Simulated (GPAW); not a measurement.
# Electron bands of ZrS₂

ZrS₂, trigonal, space group P3̄m1 (No. 164); a = 3.691 Å and c = 6.041 Å. These bands were computed with LDA in GPAW (a plane-wave cutoff of 450 eV). Dots are the computed points. Zero is the top of the valence band.

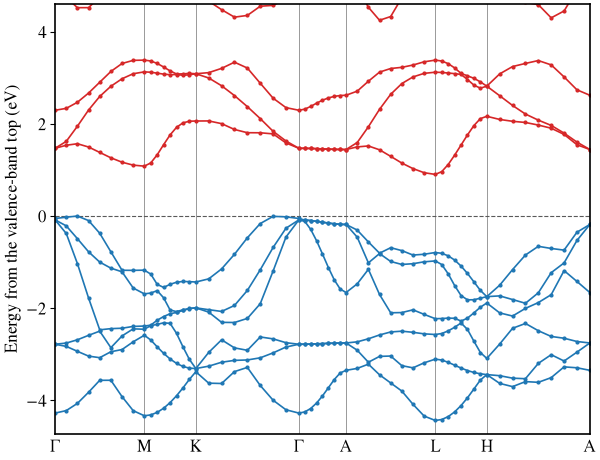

Along this path the valence-band top lies between Γ and M (about 25 % of the way from Γ) and the conduction-band bottom at L. The gap between them is 0.90 eV and indirect; the smallest vertical gap is 1.52 eV, at Γ. Another maximum, between Γ and K (about 25 % of the way from Γ), lies only 7 meV lower. The top valence bands (6 of them) reach down to −4.4 eV. LDA as a rule gives too small a gap, so the measured one is probably larger.

| point | highest filled (eV) | lowest empty (eV) | difference (eV) |
| --- | --- | --- | --- |
| Γ | −0.05 | 1.47 | 1.52 |
| M | −1.17 | 1.08 | 2.26 |
| K | −1.43 | 2.06 | 3.49 |
| A | −0.18 | 1.44 | 1.63 |
| L | −0.79 | 0.90 | 1.69 |
| H | −1.75 | 2.16 | 3.91 |

Wall times in the study that this comes from, which may hold more runs than are used here (GPAW, LDA, ZrS2, 3 atoms, cutoff 450 eV), all on 4 MPI ranks of Arm Neoverse V2, shared host:

| run | k-mesh | wall time |
| --- | --- | --- |
| SCF | 6×6×4 | 4.9 s |
| bands | – | 10 s |

Each time is that of one step. Some steps read the files of earlier runs, which need not all be listed here.
